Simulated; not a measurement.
# Rh: which phonons feel the volume

Rhodium (Rh, space group Fm3̄m, No. 225); a = 3.780 Å. Phonons computed with PBEsol from force constants that density-functional perturbation theory gave on 4 × 4 × 4 wavevectors (a plane-wave cutoff of 420 eV and 20 × 20 × 20 k-points).

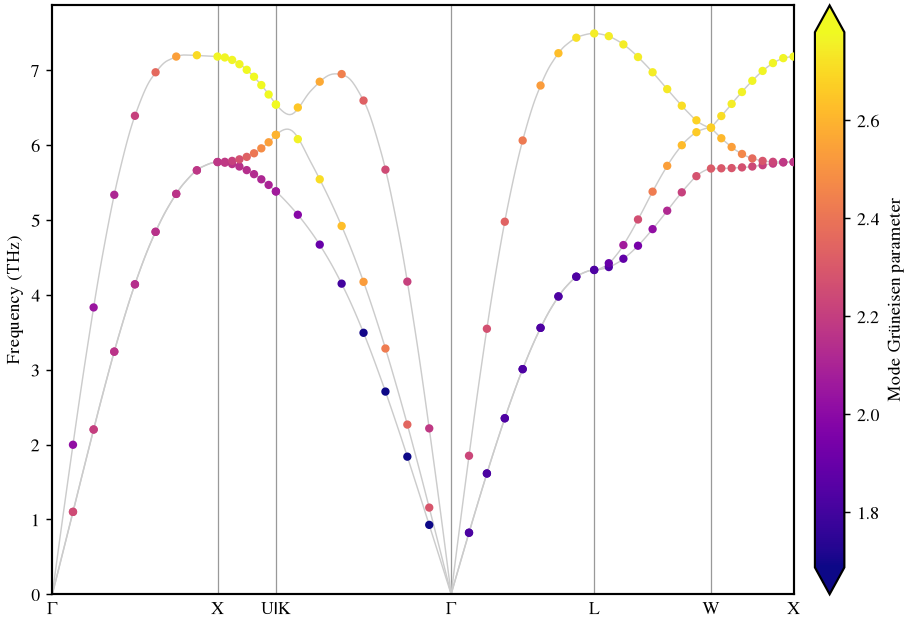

The Grüneisen parameter of a mode, −d ln ω / d ln V, tells how its frequency responds to a change of volume; here it comes from phonons at 98.5 and 101.5 % of the volume. Apart from Γ itself it runs on this path from 1.48 (between Γ and K, about 12 % of the way from Γ, 0.93 THz) to 2.78 (between U and X, about 50 % of the way from U, 7.01 THz). All the modes shown soften when the crystal expands.

Cost of the run (DFPT phonons, PBEsol, Rh, 1 atom, k-mesh 20×20×20, cutoff 420 eV, q-mesh 4×4×4): 2.5 min of wall time on 4 threads of Arm Neoverse V1, shared host.
